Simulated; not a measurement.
# Lattice vibrations of CaS along high-symmetry lines

Oldhamite (CaS), cubic, space group Fm3̄m (No. 225); a = 5.562 Å. Frequencies computed with LDA by density-functional perturbation theory on 4 × 4 × 4 wavevectors. The density of states beside it is slightly smoothed.

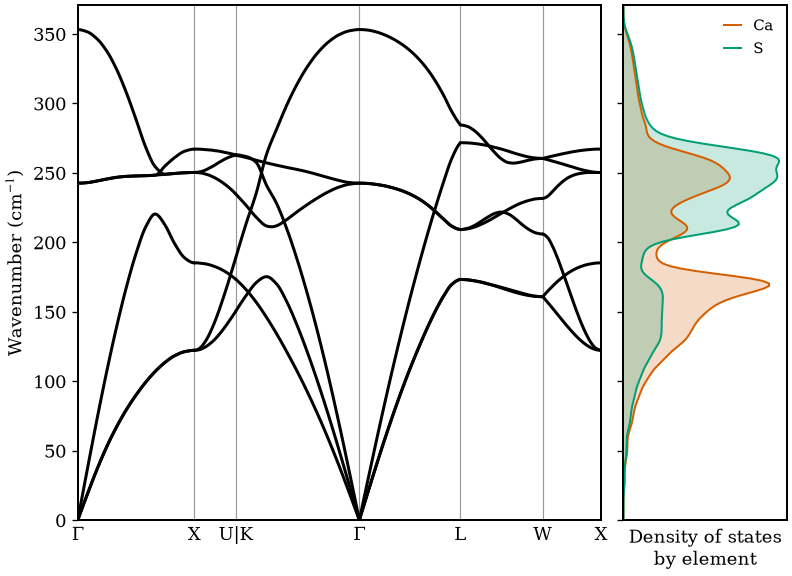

Six branches are drawn, three for each of the two atoms of the primitive cell. On the lines shown the spectrum ends at 353 cm⁻¹, at Γ. The density of states peaks near 246 cm⁻¹; half of all modes lie below 219 cm⁻¹. Along Γ–X, for example, the two lowest branches coincide: they are the transverse acoustic pair, which reaches 122 cm⁻¹ at X. The LO–TO splitting is included. It puts the highest mode at Γ, approached from X, at 353 cm⁻¹; without it all modes there would lie at 243 cm⁻¹ or below.

Cost of the run (DFPT phonons, LDA, CaS, 2 atoms, k-mesh 8×8×8, cutoff 979.6 eV, q-mesh 4×4×4): 6.3 min of wall time on 4 threads of Arm Neoverse N1, shared host.
